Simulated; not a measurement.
# TiReS3: the cost of one run

Computed with an electronic-structure code (DFT PBE, scalar-relativistic, plane waves, PAW, unless a step's input says otherwise).

### 1 The structure to begin with

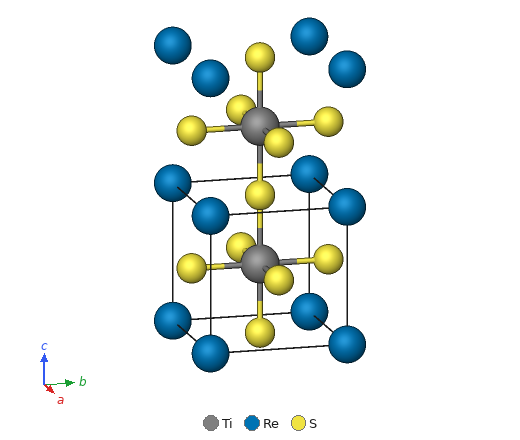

Start, viewed slightly off an axis; titanium grey, rhenium blue, sulfur yellow. 1×1×2 cells are drawn. Atoms on the faces are drawn again on the opposite ones.

Coordinates:

```
Ti Re S
1.0
     4.59675    0.00000    0.00000
     0.00000    4.59675    0.00000
     0.00000    0.00000    4.59675
Ti Re S
1 1 3
Direct
  0.50000 0.50000 0.50000
  0.00000 0.00000 0.00000
  0.00000 0.50000 0.50000
  0.50000 0.50000 0.00000
  0.50000 0.00000 0.50000
```

The cell is invented: species swapped into a database cell of Sc3PbC (Pm-3m, No. 221), with S on the Sc sites, Re on the Pb sites and Ti on the C sites. The dimensions are guesses.

### 2 A first look at the guess

The input, input.yaml:

```yaml
crystal:
  lattice:
    - [4.59675476, 0.0, 0.0]
    - [0.0, 4.59675476, 0.0]
    - [0.0, 0.0, 4.59675476]
  atoms:
    - { symbol: Ti, position: [0.5, 0.5, 0.5], spin: 1.0 }
    - { symbol: Re, position: [0.0, 0.0, 0.0], spin: 1.0 }
    - { symbol: S, position: [0.0, 0.5, 0.5] }
    - { symbol: S, position: [0.5, 0.5, 0.0] }
    - { symbol: S, position: [0.5, 0.0, 0.5] }
basis:
  ecutwfc: 420
kpoints:
  mp_grid: { grid: [4, 4, 4] }
hamiltonian:
  xc: pbe
scf:
  occupations: { method: gaussian, width: 0.1 }
  lower_state_search: "off"
output:
  forces: true
  stress: true
  eigenvalues: true
  populations: true
magnetization:
  spin_polarized: true
```

Run with:

```bash
$ dft run input.yaml --threads 1 --pin off --max-ram 2560MiB --backend cpu --events-out ev --progress --plain --runs-dir out
```

What time and memory should one allow on 1 thread of Arm Neoverse V2, shared host?

About 7.7 s, with a peak of 0.39 GiB.
